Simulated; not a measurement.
# TaAgO$_{3}$: field-gradient calculation

- system: TaAgO$_{3}$ (R3c, 10 atoms in the cell)
- method: DFT PBE, scalar-relativistic, plane waves, PAW, no spin polarisation

The structure derives from an entry of the Crystallography Open Database.

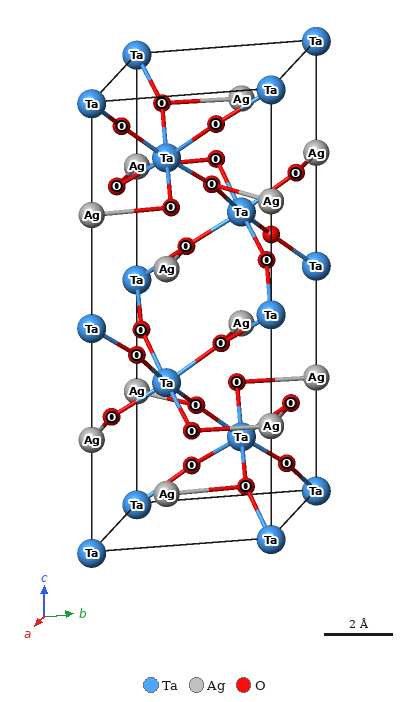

*The input geometry (ball-and-stick view of the cell 3 times as large as that of the calculation, set on its symmetry axes, seen slightly off an axis).*

### The input
```yaml
crystal:
  lattice:
    - [2.7839250431, 1.607299873, 4.6423928194]
    - [-2.7839250431, 1.607299873, 4.6423928194]
    - [0.0, -3.2145997461, 4.6423928194]
  atoms:
    - { symbol: Ta, position: [-0.0035212773, -0.0035212773, -0.0035212773] }
    - { symbol: Ta, position: [0.4964787227, 0.4964787227, 0.4964787227] }
    - { symbol: Ag, position: [0.2489334535, 0.2489334535, 0.2489334535] }
    - { symbol: Ag, position: [0.7489334535, 0.7489334535, 0.7489334535] }
    - { symbol: O, position: [0.8092443648, 0.6944980374, 0.2530454214] }
    - { symbol: O, position: [0.2530454214, 0.8092443648, 0.6944980374] }
    - { symbol: O, position: [0.6944980374, 0.2530454214, 0.8092443648] }
    - { symbol: O, position: [0.7530454214, 0.1944980374, 0.3092443648] }
    - { symbol: O, position: [0.1944980374, 0.3092443648, 0.7530454214] }
    - { symbol: O, position: [0.3092443648, 0.7530454214, 0.1944980374] }
basis:
  ecutwfc: 420
kpoints:
  mp_grid: { grid: [6, 6, 6] }
hamiltonian:
  xc: pbe
scf:
  occupations: { method: fixed }
output:
  forces: true
  stress: true
  eigenvalues: true
  efg: {}
  polarization: {}
checkpoint:
  read: start.run
  write: ck
  compress: false
  write_wavefunctions: false
  write_every: 100000
```

Launched with:
```bash
dft run input.yaml --threads 4 --pin off --max-ram 10240MiB --backend cpu --events-out ev --progress --plain --runs-dir out
```

### Log
```
Ag, Ta: output.efg is read without spin–orbit coupling, which moves field gradients at and beside such atoms by some per cent and up to a factor of two; PAW files take it under magnetization.noncollinear and magnetization.spin_orbit
Engine: dft, aarch64-unknown-linux-gnu
Pseudopotentials: kind: paw
Pseudopotential: Ta, paw, valence charge 13, recommended cutoff 420 eV (normal), Ta.paw
Pseudopotential: Ag, paw, valence charge 19, recommended cutoff 420 eV (normal), Ag.paw
Pseudopotential: O, paw, valence charge 6, recommended cutoff 420 eV (normal), O.paw
Functional definition: PBE
  parameter kappa = 0.804
  parameter beta = 0.06672455060314922
  exchange = pbe_x(kappa = kappa, mu = beta*pi^2/3)
  correlation = pbe_c(beta = beta)
Crystal: 10 atoms, lattice volume = 124.637 Å³
Basis set: ecut = 420 eV, 2445 PW (Γ), exchange–correlation on 80×80×80 points (8 copies of the dense FFT grid, shifted against one another)
Bands: 60, of which v1, the nominal top of the filled ones, is band 50 counted from 1 (49 counted from 0)
Symmetry: 6 space group operations
Space group: R3c (ITA 161), of the structure as read, at distance tolerance 5.0e-5 Å
k-points: 32 of 216 (time reversal used)
Non-local potential: Ta, projectors of the file, l = 0: 3, l = 1: 2, l = 2: 2, l = 3: 1
Non-local potential: Ag, projectors of the file, l = 0: 3, l = 1: 2, l = 2: 2, l = 3: 1
Non-local potential: O, projectors of the file, l = 0: 2, l = 1: 2, l = 2: 1
PAW form: soft (Blöchl's): semilocal exchange-correlation on the pseudo side does not see the compensation charge
PAW one-centre angular grid: Ta, 590 points (default); XC on 64 Gauss nodes
PAW one-centre angular grid: Ag, 590 points (default); XC on 64 Gauss nodes
PAW one-centre angular grid: O, 110 points (default); XC on 64 Gauss nodes
Initial density: read from a saved state, or passed on in memory by an earlier SCF of this step, an earlier step, the calling program or the single point that the run made first
Initial wavefunctions: pseudopotential atomic-orbital guess
Functional: x = pbe(κ = 0.804, μ = 0.2195149727645171), c = pbe(β = 0.06672455060314922)
iter 1 solved again at ethr=3.50e-8 eV; its pass at ethr=3.10e-3 eV (dr2=3.50e-5 eV) is discarded
SCF iter   1: F=—  HF=-38455.209302 eV  |F-HF|=—  |Δ(HF+E_count)|=         —  Δρ=6.79e-7  dr2=4.51e-10  ethr=3.50e-8  ⟨swp⟩=4.0  Hψ=10936  notcnv=0  defer=252
eigensolver tolerance schedule: the retry pair's looser diagonalisation over-reported the residual by 77553.86 of it (diagonalisation noise at 7.03 of the residual, at the tolerance the schedule requests for it); recorded, not acted on — ethr = c·dr2/N_el stays at c = 1.0e-1
preconditioner: auto → Resta (q_TF=auto, 2.630 Å⁻¹)  ε∞=8.6  [insulator: Δε(μ)=2.081 eV  Ē_g=9.950 eV  n_scr=32 (ndim 8)  ℏωp=27.4 eV  f_vac=0.000  ε∞_Penn≈8.6]
SCF iter   2: F=-38455.209302 eV  HF=-38455.209302 eV  |F-HF|=3.93e-10  |Δ(HF+E_count)|=   8.53e-8  Δρ=6.43e-7  dr2=4.40e-10  ethr=1.00e-12  ⟨swp⟩=12.2  Hψ=8699  notcnv=0
SCF 1 converged in 2 iterations: F = -38455.209302 eV  dr2 = 4.40e-10
  greatest PAW one-centre occupation: 1.000 electrons in one spin orbital (limit 2), on the Ag atom at site 3 (counted from 0), in its partial waves of l = 0
NSCF: frozen V_eff on 34 k-points
SCF converged after 2 iterations
Free energy (F): -38455.209302 eV
Harris-Foulkes:  -38455.209302 eV  (|F-HF|=3.93e-10)
Internal energy: -38455.209302 eV  (E = F + TS)
E sigma→0 (E₀):  -38455.209302 eV
Fermi energy:    11.073091 eV
--- Per-component energies (eV) ---
  E_band       = -910.491657
  E_kinetic    = 2829.401171
  E_local      = -8273.765215  (includes V_loc(G=0)·N_el)
  E_nonlocal   = 484.572336
  E_hartree    = 3378.510280
  E_xc         = -1242.401258
  E_vxc        = -1433.275583  (∫ρ·V_xc dr)
  E_paw        = -25553.079794  (= ΣΔE_a)
  E_vpaw       = -1274.459856  (= ΣTr[D̂ρ^β])
  E_aug_tail   = 0.015406  (compensation charges beyond the density's cutoff)
  E_ewald      = -10078.462227
  E_smearing   = -0.000000  (= −TS)
  E_closure    = -0.000000  (closes the sum)
  Σ components = -38455.209302   (vs F -38455.209302, Δ=0.00e0)
--- Forces (eV/Å), atoms counted from 1 ---
  atom   1  Ta     0.00000000     0.00000000    -0.00044449
  atom   2  Ta     0.00000000     0.00000000    -0.00044449
  atom   3  Ag    -0.00000000     0.00000000    -0.00006621
  atom   4  Ag     0.00000000     0.00000000    -0.00006621
  atom   5  O      0.00010461     0.00016438     0.00016998
  atom   6  O     -0.00019467     0.00000840     0.00016998
  atom   7  O      0.00009006    -0.00017279     0.00016998
  atom   8  O     -0.00009006    -0.00017279     0.00016998
  atom   9  O     -0.00010461     0.00016438     0.00016998
  atom  10  O      0.00019467     0.00000840     0.00016998
  max |Σ_I F_I| component: 1.52e-6 eV/Å
--- Stress (GPa, compression-positive) ---
        0.001113       0.000000       0.000000
        0.000000       0.001113       0.000000
       -0.000000       0.000000      -0.000839
  P = ⅓ Tr σ = 0.0005 GPa (0.005 kbar)
--- PAW observables at the nuclei: V_zz in 10²¹ V/m², potentials from the cell's mean, atoms counted from 1 ---
  atom   1  Ta V_zz =    +0.047673   η = 0.0000   by run symmetry: allowed
            electrostatic potential = -14489.064680 V   contact ρ = none
  atom   2  Ta V_zz =    +0.047673   η = 0.0000   by run symmetry: allowed
            electrostatic potential = -14489.064680 V   contact ρ = none
  atom   3  Ag V_zz =    +2.956515   η = 0.0000   by run symmetry: allowed
            electrostatic potential = -7480.729258 V   contact ρ = none
  atom   4  Ag V_zz =    +2.956515   η = 0.0000   by run symmetry: allowed
            electrostatic potential = -7480.729258 V   contact ρ = none
  atom   5  O  V_zz =    -1.369973   η = 0.7852   by run symmetry: allowed
            electrostatic potential = -628.389506 V   contact ρ = none
  atom   6  O  V_zz =    -1.369973   η = 0.7852   by run symmetry: allowed
            electrostatic potential = -628.389506 V   contact ρ = none
  atom   7  O  V_zz =    -1.369973   η = 0.7852   by run symmetry: allowed
            electrostatic potential = -628.389506 V   contact ρ = none
  atom   8  O  V_zz =    -1.369973   η = 0.7852   by run symmetry: allowed
            electrostatic potential = -628.389506 V   contact ρ = none
  atom   9  O  V_zz =    -1.369973   η = 0.7852   by run symmetry: allowed
            electrostatic potential = -628.389506 V   contact ρ = none
  atom  10  O  V_zz =    -1.369973   η = 0.7852   by run symmetry: allowed
            electrostatic potential = -628.389506 V   contact ρ = none
--- Band table (eV; the first three rows and the last of 32) ---
  k-point 0: bands = ["-77.8073", "-77.8072", "-57.0515", "-57.0500", "-41.3572", "-41.3561", "-41.3557", "-41.3557", "-41.3546", "-41.3546", "-23.6205", "-23.6205", "-23.6052", "-23.5414", "-23.5414", "-23.5232", "-7.0863", "-6.2778", "-6.2778", "-5.4018", "-5.3895", "-5.3895", "5.2197", "5.3216", "5.3216", "5.8998", "5.8998", "5.9959", "7.7470", "7.7470", "7.9095", "8.9485", "9.0197", "9.0202", "9.0202", "9.0740", "9.0740", "9.4534", "9.4534", "9.6974", "9.6974", "9.7371", "9.7995", "9.8533", "9.8533", "10.3197", "10.3197", "10.5306", "10.9201", "10.9201", "13.2863", "13.3178", "13.3178", "13.3894", "15.3035", "16.2995", "16.2995", "16.8278", "17.8356", "17.8356"]
  k-point 1: bands = ["-77.8073", "-77.8072", "-57.0514", "-57.0501", "-41.3571", "-41.3562", "-41.3556", "-41.3556", "-41.3547", "-41.3547", "-23.6154", "-23.6153", "-23.5997", "-23.5470", "-23.5468", "-23.5288", "-6.9848", "-6.2253", "-6.2245", "-5.5218", "-5.4648", "-5.4568", "5.4049", "5.4938", "5.4981", "5.9319", "6.0220", "6.1276", "7.4192", "7.6458", "7.7539", "8.3776", "8.5763", "8.7985", "8.9789", "9.0882", "9.2364", "9.4036", "9.4945", "9.5420", "9.6873", "9.7880", "9.8440", "9.8538", "10.0637", "10.2747", "10.2794", "10.7048", "10.8723", "10.9553", "13.4423", "13.5544", "13.6441", "13.9486", "15.5570", "16.2533", "16.3033", "16.6129", "17.9559", "18.0161"]
  k-point 2: bands = ["-77.8073", "-77.8073", "-57.0511", "-57.0504", "-41.3570", "-41.3564", "-41.3554", "-41.3554", "-41.3549", "-41.3549", "-23.6014", "-23.6010", "-23.5849", "-23.5620", "-23.5614", "-23.5439", "-6.7012", "-6.0794", "-6.0756", "-5.8588", "-5.6380", "-5.6338", "5.7762", "5.9307", "5.9694", "6.2664", "6.3835", "6.5343", "6.7604", "7.2584", "7.2802", "7.7373", "7.8436", "8.1077", "8.7888", "9.0160", "9.1419", "9.1798", "9.3483", "9.4606", "9.6985", "9.7887", "9.8566", "9.8906", "10.2225", "10.5906", "10.6378", "10.6887", "10.9399", "10.9922", "13.8418", "14.2238", "14.3556", "15.1860", "15.5201", "15.8882", "15.9263", "16.3624", "18.7037", "18.7904"]
  k-point 31: bands = ["-77.8073", "-77.8073", "-57.0508", "-57.0508", "-41.3567", "-41.3567", "-41.3551", "-41.3551", "-41.3551", "-41.3551", "-23.5812", "-23.5812", "-23.5812", "-23.5812", "-23.5651", "-23.5651", "-6.3086", "-6.3086", "-5.8587", "-5.8587", "-5.8587", "-5.8587", "6.3670", "6.3670", "6.6037", "6.6037", "6.6037", "6.6037", "7.0541", "7.0541", "7.0541", "7.0541", "7.1855", "7.1855", "8.8707", "8.8707", "8.8707", "8.8707", "9.0996", "9.0996", "9.8744", "9.8744", "9.8744", "9.8744", "10.5619", "10.5619", "10.8257", "10.8257", "10.8257", "10.8257", "14.5810", "14.5810", "15.2708", "15.2708", "15.2708", "15.2708", "16.1251", "16.1251", "19.7751", "19.7751"]
--- Formal polarisation (Berry phase): one branch of a lattice of values; only differences between neighbouring runs are physical ---
  axis  mesh            electronic          ionic      p = total  spread (rad)  least overlap  resolved gap  δp at fixed H ≤   (phases in cycles; p mod 1; gap in eV; gap and δp judge the states as solved, not the mesh's step, its correction or the SCF's stop)
  b1    6×6×6          -0.05659940    43.44937191    43.39277250      0.049083         0.9330        2.1637           1.6e-5
  b2    6×6×6          -0.05659940    43.44937191    43.39277250      0.049083         0.9330        2.1637           1.6e-5
  b3    6×6×6          -0.05659940    43.44937191    43.39277250      0.049083         0.9330        2.1637           1.6e-5
  quantum along a1:   0.04530528 e/Å² =    72.587054 µC/cm²
  quantum along a2:   0.04530528 e/Å² =    72.587054 µC/cm²
  quantum along a3:   0.04530528 e/Å² =    72.587054 µC/cm²
  P = (  0.00000000,  -0.00000000,   4.84878531) e/Å² = (    0.000000,    -0.000000,  7768.610534) µC/cm²  (mod the quanta)
```

### Key numbers

```json
{"quantity": "outcome", "value": "converged"}
{"quantity": "space group (tolerance 0.01 Å)", "value": "R3c (161)"}
{"quantity": "electrons treated", "value": "100"}
{"quantity": "free energy", "value": "−38455.2093 eV"}
{"quantity": "Fermi energy", "value": "11.073 eV"}
{"quantity": "gap on the k-point mesh", "value": "2.08 eV"}
{"quantity": "pressure", "value": "0.00 GPa"}
{"quantity": "field gradient V_zz (10²¹ V/m²)", "value": "Ta 0.0477, Ta 0.0477, Ag 2.96, Ag 2.96, O −1.37, O −1.37, O −1.37, O −1.37 (the first 8 of 10 sites)"}
{"quantity": "largest force (length of the vector)", "value": "under 0.001 eV/Å"}
{"quantity": "hardware", "value": "4 threads of Arm Neoverse V1, 112 GiB of memory available, shared host"}
{"quantity": "wall time", "value": "24 s (CPU time 89 s)"}
{"quantity": "peak memory", "value": "0.91 GiB"}
```

### Notes

Warnings of the run: the field gradients leave out spin–orbit coupling. Spin–orbit coupling is left out, which matters for Ta.
